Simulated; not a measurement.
# Electron bands of VS₂

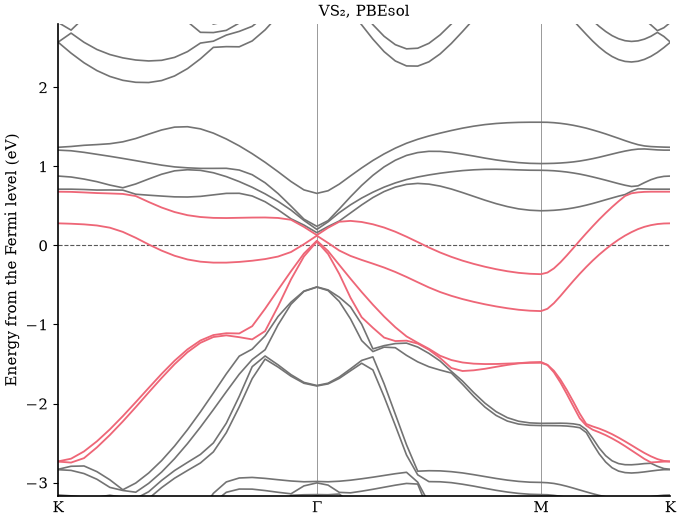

A single layer of VS₂ with a hexagonal cell, 2.8 Å from its lowest to its highest nuclei, with a = 3.269 Å in the plane. The bands below were calculated with the PBEsol functional and spin–orbit coupling (a plane-wave cutoff of 420 eV and 12 × 12 × 1 k-points). Zero is the Fermi level.

Four bands cross the Fermi level on these lines, so there is no gap. The lowest of them runs from −2.75 eV between K and Γ (about 5 % of the way from K) to 0.05 eV at Γ. Another, higher up, runs from −2.73 eV at K to 0.06 eV at Γ.

Run time: 47 s on 4 threads of Arm Neoverse V2, shared host (SCF and bands, PBEsol, spin-orbit, VS2, 3 atoms, k-mesh 12×12×1, cutoff 420 eV).
